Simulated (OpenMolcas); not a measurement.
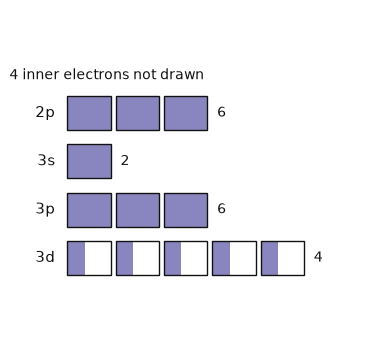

The outer shells of the leading configuration of the lowest level: a box for each of the 2l + 1 orbitals, shaded by the share of the shell that is filled, with the electron count at the right.

**Multiconfigurational calculation: Fe⁴⁺ (part 1 of 2)**

System: Fe⁴⁺, among 5 point charges of −1.5 e at 1.64 Å, square pyramid (C4v), axial distortion 1.09, whose field is part of the energies.
Method: state-averaged CASSCF, active space 4 electrons in the shell 3d, basis ANO-RCC-VTZP, DKH2 scalar Hamiltonian, spin-orbit coupling by RASSI with atomic mean-field integrals (OpenMolcas).

The input:
```
&GATEWAY
Coord
1

Fe 0.0 0.0 0.0
Basis=ANO-RCC-VTZP
Group=NoSym
NoMove
AngMom=0.0 0.0 0.0
AMFI
XField
5 Angstrom 0
1.640000 0.000000 0.000000 -1.500000
0.000000 1.640000 0.000000 -1.500000
-1.640000 0.000000 0.000000 -1.500000
0.000000 -1.640000 0.000000 -1.500000
0.000000 0.000000 1.787600 -1.500000
&SEWARD
&RASSCF
FileOrb=start.orb
Symmetry=1
Spin=5
nActEl=4 0 0
Inactive=9
Ras2=5
CIRoot=5 5 1
SDav=5
CIMx=300
Iter=120 100
PrWF=0.3
OrbListing=Nothing
MaxOrb=0
>>> COPY $Project.JobIph JOB001
&RASSCF
FileOrb=start.orb
Symmetry=1
Spin=3
nActEl=4 0 0
Inactive=9
Ras2=5
CIRoot=45 45 1
SDav=45
CIMx=300
Iter=120 100
PrWF=0.3
OrbListing=Nothing
MaxOrb=0
>>> COPY $Project.JobIph JOB002
&RASSCF
FileOrb=start.orb
Symmetry=1
Spin=1
nActEl=4 0 0
Inactive=9
Ras2=5
CIRoot=50 50 1
SDav=50
CIMx=300
Iter=120 100
PrWF=0.3
OrbListing=Nothing
MaxOrb=0
>>> COPY $Project.JobIph JOB003
&RASSI
NrOfJobIphs=3 5 45 50
1 2 3 4 5
1 2 3 4 5 6 7 8 9 10 11 12 13 14 15 16 17 18 19 20 21 22 23 24 25 26 27
28 29 30 31 32 33 34 35 36 37 38 39 40 41 42 43 44 45
1 2 3 4 5 6 7 8 9 10 11 12 13 14 15 16 17 18 19 20 21 22 23 24 25 26 27
28 29 30 31 32 33 34 35 36 37 38 39 40 41 42 43 44 45 46 47 48 49 50
IphNames
JOB001
JOB002
JOB003
EJob
SpinOrbit
DIPRint=1.0
SOCoupling=1000.0
Subsets=2
Property=9
'ANGMOM' 1 'ANGMOM' 2 'ANGMOM' 3 'MLTPL  1' 1 'MLTPL  1' 2 'MLTPL  1' 3
'AMFI' 1 'AMFI' 2 'AMFI' 3
SOProperty=3
'ANGMOM' 1 'ANGMOM' 2 'ANGMOM' 3
```

The file start.orb holds starting orbitals from an earlier step. A driver script formed the levels outside the program, from RASSI's spin-orbit matrix and the active-space energies, averaged over the components of each term or state.

Command:
```bash
OMP_NUM_THREADS=1 MOLCAS_MEM=1689 MOLCAS_PROJECT=a pymolcas a.inp > a.log  # once for each step of the input, in one work folder
```

The program's output (extracts):
```
--- SEWARD ---
Basis set label: FE.ANO-RCC...6S5P3D2F1G.

      Electronic valence basis set:
      ------------------
      Associated Effective Charge  26.000000 au
      Associated Actual Charge     26.000000 au
      Nuclear Model: Point charge

      Shell  nPrim  nBasis  Cartesian Spherical Contaminant
         s      21       6        X
         p      15       5        X
         d      10       3                 X
         f       6       2                 X
         g       4       1                 X
                  Relativistic Douglas-Kroll-Hess integrals:
                    - DKH order of Hamiltonian: 2
                    - DKH order of Properties : 0
                  Atomic mean-field integrals
--- RASSCF ---
Wave function specifications:
      -----------------------------

      Number of closed shell electrons          18
      Number of electrons in active shells       4
      Max number of holes in RAS1 space          0
      Max nr of electrons in RAS3 space          0
      Number of inactive orbitals                9
      Number of active orbitals                  5
      Number of secondary orbitals              45
      Spin quantum number                      2.0
      State symmetry                             1
Orbital specifications:
      -----------------------

      Symmetry species                           1
                                                 a
      Frozen orbitals                            0
      Inactive orbitals                          9
      Active orbitals                            5
      RAS1 orbitals                              0
      RAS2 orbitals                              5
      RAS3 orbitals                              0
      Secondary orbitals                        45
      Deleted orbitals                           0
      Number of basis functions                 59
      Number of CSFs                             5
      Number of root(s) required                 5
      Iter CI   SX   CI       RASSCF       Energy    max ROT     max BLB   max BLB  Level Ln srch  Step   QN
          iter iter root      energy       change     param      element    value   shift minimum  type update
 Nr of preliminary CI iterations:   1
      Total energies have been shifted. Add                -1000.00 au
        1   1   12    0  -276.44568146    0.00E+00   2.41E-01*   8  22 1 -6.65E-01*  0.00   0.00    SX    NO
        2   1   14    0  -277.00103717   -5.55E-01*  3.83E-02    9  23 1  2.71E-01*  0.35   0.00    SX    NO
        3   1   12    0  -277.03264226   -3.16E-02*  1.34E-02    8  22 1 -5.49E-02*  0.22   0.00    SX    NO
        4   1   11    0  -277.03532748   -2.69E-03* -4.86E-03    9  23 1  2.74E-02*  0.27   0.00    SX    NO
        5   1   10    0  -277.03570805   -3.81E-04* -1.41E-03    8  22 1 -8.91E-03*  0.25   0.73    QN   YES
        6   1    8    0  -277.03576761   -5.96E-05*  4.95E-05    9  12 1  1.75E-04*  0.26   1.01    QN   YES
        7   1    7    0  -277.03576765   -3.90E-08*  1.62E-05    9  23 1  4.34E-05   0.26   1.23    QN   YES
        8   1    6    0  -277.03576766   -2.30E-09   7.96E-06    9  12 1  4.81E-06   0.26   0.94    QN   YES
      Convergence after  8 iterations
        9   1    6    0  -277.03576766   -5.32E-11   7.96E-06   12  17 1  1.98E-06   0.26   0.94    QN   YES
      Natural orbitals and occupation numbers for root  1
      sym 1:   1.000000   1.000000   1.000000   1.000000  -0.000000
      Natural orbitals and occupation numbers for root  2
      sym 1:   0.000000   1.000000   1.000000   1.000000   1.000000
      Natural orbitals and occupation numbers for root  3
      sym 1:   1.000000   1.000000   0.000000   1.000000   1.000000
::    RASSCF root number  1 Total energy:  -1277.06375171
::    RASSCF root number  2 Total energy:  -1277.04544458
::    RASSCF root number  3 Total energy:  -1277.02388226
::    RASSCF root number  4 Total energy:  -1277.02287987
::    RASSCF root number  5 Total energy:  -1277.02287987
--- RASSCF ---
Wave function specifications:
      -----------------------------

      Number of closed shell electrons          18
      Number of electrons in active shells       4
      Max number of holes in RAS1 space          0
      Max nr of electrons in RAS3 space          0
      Number of inactive orbitals                9
      Number of active orbitals                  5
      Number of secondary orbitals              45
      Spin quantum number                      1.0
      State symmetry                             1
Orbital specifications:
      -----------------------

      Symmetry species                           1
                                                 a
      Frozen orbitals                            0
      Inactive orbitals                          9
      Active orbitals                            5
      RAS1 orbitals                              0
      RAS2 orbitals                              5
      RAS3 orbitals                              0
      Secondary orbitals                        45
      Deleted orbitals                           0
      Number of basis functions                 59
      Number of CSFs                            45
      Number of root(s) required                45
      Iter CI   SX   CI       RASSCF       Energy    max ROT     max BLB   max BLB  Level Ln srch  Step   QN
          iter iter root      energy       change     param      element    value   shift minimum  type update
 Nr of preliminary CI iterations:   1
      Total energies have been shifted. Add                -1000.00 au
        1   1   12    0  -276.84941678    0.00E+00  -1.17E-02   10  27 1 -1.73E-02*  0.24   0.00    SX    NO
        2   1   11    0  -276.85046309   -1.05E-03* -1.97E-03    7  23 1 -1.54E-02*  0.22   0.00    SX    NO
        3   1   10    0  -276.85054779   -8.47E-05*  1.04E-03    7  23 1  3.20E-03*  0.23   0.00    SX    NO
        4   1    9    0  -276.85055880   -1.10E-05* -3.41E-04    7  23 1 -1.79E-03*  0.22   0.00    SX    NO
        5   1    8    0  -276.85056042   -1.62E-06* -1.04E-04    7  23 1  6.05E-04*  0.22   0.72    QN   YES
        6   1    5    0  -276.85056072   -2.95E-07* -1.93E-06    7  23 1 -1.14E-05   0.22   1.00    QN   YES
        7   1    4    0  -276.85056072   -1.68E-10  -1.40E-06    7  23 1 -2.51E-06   0.22   1.21    QN   YES
      Convergence after  7 iterations
        8   1    4    0  -276.85056072   -6.14E-12  -1.40E-06   12  17 1  3.54E-07   0.22   1.21    QN   YES
      Natural orbitals and occupation numbers for root  1
      sym 1:   0.981050   1.013022   0.584611   1.350311   0.071006
      Natural orbitals and occupation numbers for root  2
      sym 1:   0.981050   1.350311   0.584611   1.013022   0.071006
      Natural orbitals and occupation numbers for root  3
      sym 1:   0.962418   0.969905   0.068203   0.969905   1.029569
::    RASSCF root number  1 Total energy:  -1276.93574105
::    RASSCF root number  2 Total energy:  -1276.93574105
::    RASSCF root number  3 Total energy:  -1276.93515827
::    RASSCF root number  4 Total energy:  -1276.93318563
::    RASSCF root number  5 Total energy:  -1276.92446919
::    RASSCF root number  6 Total energy:  -1276.92040550
::    RASSCF root number  7 Total energy:  -1276.92040550
::    RASSCF root number  8 Total energy:  -1276.91788428
::    RASSCF root number  9 Total energy:  -1276.91577916
::    RASSCF root number 10 Total energy:  -1276.91319194
::    RASSCF root number 11 Total energy:  -1276.91319194
::    RASSCF root number 12 Total energy:  -1276.91106937
::    RASSCF root number 13 Total energy:  -1276.90614034
::    RASSCF root number 14 Total energy:  -1276.90552824
::    RASSCF root number 15 Total energy:  -1276.90552824
::    RASSCF root number 16 Total energy:  -1276.90371427
::    RASSCF root number 17 Total energy:  -1276.89868129
::    RASSCF root number 18 Total energy:  -1276.89868129
::    RASSCF root number 19 Total energy:  -1276.89074860
::    RASSCF root number 20 Total energy:  -1276.88994461
::    RASSCF root number 21 Total energy:  -1276.88922567
::    RASSCF root number 22 Total energy:  -1276.88922567
::    RASSCF root number 23 Total energy:  -1276.88547267
::    RASSCF root number 24 Total energy:  -1276.88320562
::    RASSCF root number 25 Total energy:  -1276.88320562
::    RASSCF root number 26 Total energy:  -1276.88100373
::    RASSCF root number 27 Total energy:  -1276.87449849
::    RASSCF root number 28 Total energy:  -1276.87331635
::    RASSCF root number 29 Total energy:  -1276.86714784
::    RASSCF root number 30 Total energy:  -1276.86714784
--- RASSCF ---
Wave function specifications:
      -----------------------------

      Number of closed shell electrons          18
      Number of electrons in active shells       4
      Max number of holes in RAS1 space          0
      Max nr of electrons in RAS3 space          0
      Number of inactive orbitals                9
      Number of active orbitals                  5
      Number of secondary orbitals              45
      Spin quantum number                      0.0
      State symmetry                             1
Orbital specifications:
      -----------------------

      Symmetry species                           1
                                                 a
      Frozen orbitals                            0
      Inactive orbitals                          9
      Active orbitals                            5
      RAS1 orbitals                              0
      RAS2 orbitals                              5
      RAS3 orbitals                              0
      Secondary orbitals                        45
      Deleted orbitals                           0
      Number of basis functions                 59
      Number of CSFs                            50
      Number of root(s) required                50
      Iter CI   SX   CI       RASSCF       Energy    max ROT     max BLB   max BLB  Level Ln srch  Step   QN
          iter iter root      energy       change     param      element    value   shift minimum  type update
 Nr of preliminary CI iterations:   1
      Total energies have been shifted. Add                -1000.00 au
        1   1   11    0  -276.75852795    0.00E+00  -5.67E-03   11  28 1 -8.13E-03*  0.22   0.00    SX    NO
        2   1   10    0  -276.75878699   -2.59E-04* -9.90E-04    7  23 1 -7.78E-03*  0.21   0.00    SX    NO
        3   1    9    0  -276.75880887   -2.19E-05* -5.19E-04    7  23 1  1.74E-03*  0.21   0.00    SX    NO
        4   1    9    0  -276.75881190   -3.04E-06* -1.79E-04    7  23 1 -9.55E-04*  0.21   0.00    SX    NO
        5   1    7    0  -276.75881238   -4.77E-07* -5.50E-05    7  23 1  3.40E-04*  0.21   0.71    QN   YES
        6   1    4    0  -276.75881247   -9.26E-08* -7.42E-07    7  23 1 -5.29E-06   0.21   1.00    QN   YES
        7   1    3    0  -276.75881247   -2.84E-11  -5.50E-07    7  23 1 -1.15E-06   0.21   2.50    QN   YES
      Convergence after  7 iterations
        8   1    3    0  -276.75881247   -4.09E-12  -5.50E-07   12  17 1  1.22E-07   0.21   2.50    QN   YES
      Natural orbitals and occupation numbers for root  1
      sym 1:   0.744203   1.272470   0.141279   1.272470   0.569579
      Natural orbitals and occupation numbers for root  2
      sym 1:   0.634120   1.007528   0.052395   1.323905   0.982052
      Natural orbitals and occupation numbers for root  3
      sym 1:   0.982052   1.323905   0.052395   1.007528   0.634120
::    RASSCF root number  1 Total energy:  -1276.87938547
::    RASSCF root number  2 Total energy:  -1276.87855339
::    RASSCF root number  3 Total energy:  -1276.87855339
::    RASSCF root number  4 Total energy:  -1276.87709648
::    RASSCF root number  5 Total energy:  -1276.86255319
::    RASSCF root number  6 Total energy:  -1276.86255319
::    RASSCF root number  7 Total energy:  -1276.86049575
::    RASSCF root number  8 Total energy:  -1276.86042086
::    RASSCF root number  9 Total energy:  -1276.86004150
::    RASSCF root number 10 Total energy:  -1276.85829555
::    RASSCF root number 11 Total energy:  -1276.85537658
::    RASSCF root number 12 Total energy:  -1276.85537658
::    RASSCF root number 13 Total energy:  -1276.85104611
::    RASSCF root number 14 Total energy:  -1276.84657552
::    RASSCF root number 15 Total energy:  -1276.84327802
::    RASSCF root number 16 Total energy:  -1276.84327802
::    RASSCF root number 17 Total energy:  -1276.84194007
::    RASSCF root number 18 Total energy:  -1276.83815491
::    RASSCF root number 19 Total energy:  -1276.83755021
::    RASSCF root number 20 Total energy:  -1276.83671214
::    RASSCF root number 21 Total energy:  -1276.83082183
::    RASSCF root number 22 Total energy:  -1276.83082183
::    RASSCF root number 23 Total energy:  -1276.80979951
::    RASSCF root number 24 Total energy:  -1276.80129043
::    RASSCF root number 25 Total energy:  -1276.80096799
::    RASSCF root number 26 Total energy:  -1276.79935368
::    RASSCF root number 27 Total energy:  -1276.79935368
::    RASSCF root number 28 Total energy:  -1276.79662419
::    RASSCF root number 29 Total energy:  -1276.77840265
::    RASSCF root number 30 Total energy:  -1276.77242504
```

(Continued in part 2.) Outcome of the run: converged.

Cost: the OpenMolcas run behind this took 43 s of wall time on one thread of Intel Xeon Platinum 8488C (Sapphire Rapids). The host was shared with other jobs, which can slow a run.
